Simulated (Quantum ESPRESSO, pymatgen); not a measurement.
# Which functional gets the lattice constants of Pt right?

Pt, cubic, space group Fm3̄m (No. 225); a = 3.922 Å, as measured (doi:10.1021/ic302809v). The cell and the atoms were relaxed at zero pressure with seven functionals in Quantum ESPRESSO.

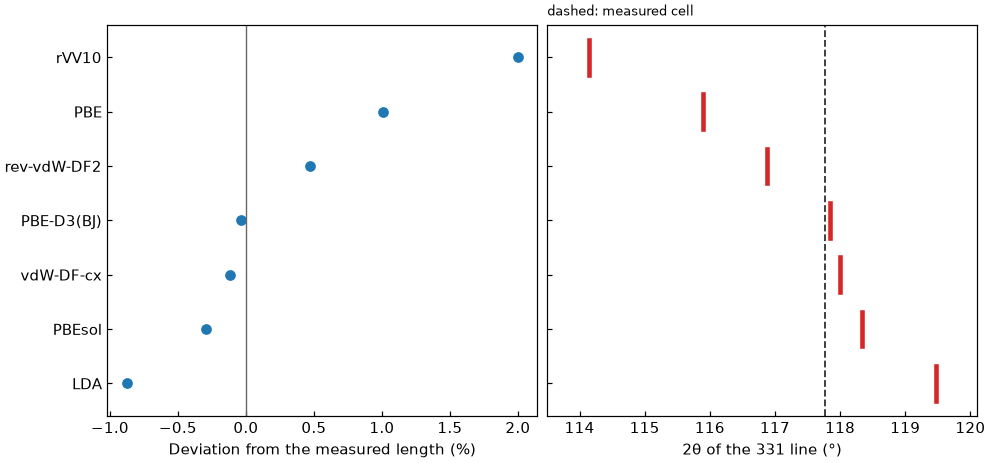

PBE-D3(BJ) comes closest to the measured volume (−0.1 %); LDA gives the smallest cell (−2.6 %) and rVV10 the largest (+6.1 %). LDA, PBEsol and PBE follow in their usual order: LDA binds most strongly, PBE least. The dispersion correction in PBE-D3(BJ) makes the cell's volume 3.1 % smaller than with PBE alone. In a powder pattern that matters: with Cu Kα₁ radiation (1.5406 Å) the (331) line stands at 117.77° for the measured cell and between 114.14° and 119.47° for the computed ones, a smaller cell giving the larger angle. The computed cells leave out thermal expansion and zero-point motion, which usually make a real cell slightly larger; the temperature of the measurement isn't recorded.

```
 functional  a (Å)  volume (%)
   measured  3.922            
        LDA  3.887        −2.6
     PBEsol  3.910        −0.9
  vdW-DF-cx  3.917        −0.4
 PBE-D3(BJ)  3.920        −0.1
rev-vdW-DF2  3.940        +1.4
        PBE  3.961        +3.1
      rVV10  4.000        +6.1
```

Run times and hardware (Pt), on shared hosts:

| program | run | level | atoms | k-mesh | cutoff | hardware | wall time |
| --- | --- | --- | --- | --- | --- | --- | --- |
| pymatgen | X-ray powder pattern | – | – | – | – | 4 threads of Arm Neoverse V1 | 1.8 s |
| Quantum ESPRESSO's pw.x | cell relaxation | PBE | 1 | 14×14×14 | 544.2 eV | 4 MPI ranks of Arm Neoverse N1 | 18 s |
| Quantum ESPRESSO's pw.x | cell relaxation | PBEsol | 1 | 14×14×14 | 544.2 eV | 4 MPI ranks of Arm Neoverse N1 | 17 s |
| Quantum ESPRESSO's pw.x | cell relaxation | LDA | 1 | 14×14×14 | 544.2 eV | 4 MPI ranks of Arm Neoverse N1 | 17 s |
| Quantum ESPRESSO's pw.x | cell relaxation | PBE-D3(BJ) | 1 | 14×14×14 | 544.2 eV | 4 MPI ranks of Arm Neoverse N1 | 14 s |
| Quantum ESPRESSO's pw.x | cell relaxation | vdW-DF-cx | 1 | 14×14×14 | 544.2 eV | 4 MPI ranks of Arm Neoverse N1 | 46 s |
| Quantum ESPRESSO's pw.x | cell relaxation | rVV10 | 1 | 14×14×14 | 544.2 eV | 4 MPI ranks of Arm Neoverse N1 | 25 s |
| Quantum ESPRESSO's pw.x | cell relaxation | rev-vdW-DF2 | 1 | 14×14×14 | 544.2 eV | 4 MPI ranks of Arm Neoverse N1 | 49 s |

[This study's Quantum ESPRESSO runs used version 7.5.]
